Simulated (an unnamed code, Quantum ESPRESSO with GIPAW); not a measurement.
# Separating shift and quadrupolar coupling in 23Na MQMAS of a model substituted crystal

The model is Ti4Ca2Na2O11, made from CaTiO3: 2 Ca replaced by Na, one O taken out, relaxed by DFT; shifts by GIPAW (PBE, against aqueous Na+), field gradients by PAW. The triple-quantum MAS spectrum is simulated at 14.1 T (158.9 MHz, spin 3/2), sheared, with both axes in ppm so that δ_F1 = δ_iso − (10/17) δ_QIS and the centre of gravity δ_F2 = δ_iso + δ_QIS.

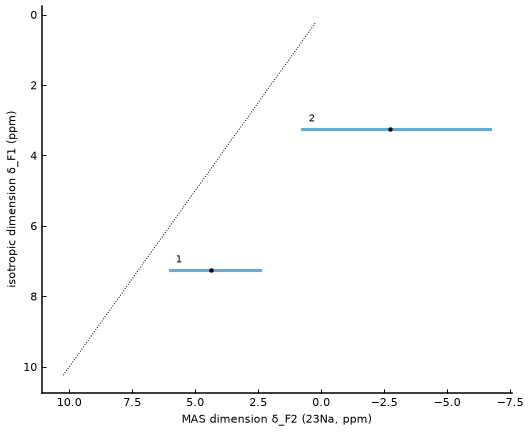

Each bar is the ridge of one atom, or of like atoms, drawn over its width; the dot is its centre of gravity, and the dotted line is δ_F1 = δ_F2.

```csv
ridge,atoms,δ_F1 (ppm),δ_F2 (ppm)
1,1,7.25,4.38
2,1,3.24,-2.71
```

**Question.** Find δ_iso and P_Q for each ridge.

δ_iso = (17 δ_F1 + 10 δ_F2) / 27 and δ_QIS = (17/27)(δ_F2 − δ_F1) = −25000 (P_Q/ν0)² ppm, with P_Q = |C_Q| (1 + η²/3)^½.

```csv
ridge,δ_iso (ppm),P_Q (MHz),surroundings in the model,mean bond (Å),bridge angle (°)
1,6.2,1.35,Na[7],2.524,-
2,1.0,1.95,Na[6],2.528,-
```

The last columns come from the model and can't be read from the spectrum alone. By surroundings the 23Na shifts are Na[7]: 6.2; Na[6]: 1.0 ppm. One random arrangement in a small cell stands for the disorder here; a real sample averages over many. The k mesh (2×2×2, shifted) is coarse and was not converged for this cell. The reference line of 23Na has a scatter of 2.9 ppm.

Wall times in the study that this comes from, which may hold more runs than are used here (PBE, Na2Ca2Ti4O11, 19 atoms), on shared hosts:

| program | run | k-mesh | cutoff | hardware | wall time |
| --- | --- | --- | --- | --- | --- |
| unnamed code | SCF and fields at the nuclei | 3×3×3 | 420 eV | 4 threads of Arm Neoverse V2 | 15 s |

Each time is that of one step. Some steps read the files of earlier runs, which need not all be listed here.

[Logs are printed without paths, hosts, clocks, repeated set-up lines and the standing remarks that a program may print on its own settings, such as how far it seeks lower states.]

[Hosts, paths, dates, database ids (printed as entryN), source tags and the programs' standing remarks are cut or masked in the printed files.]

[Where a shifted k mesh is named, it is that of the shielding runs; field gradients and relaxations by the unnamed code can have run on the unshifted mesh.]

[This study's Quantum ESPRESSO runs used a patched development version (8.0dev).]
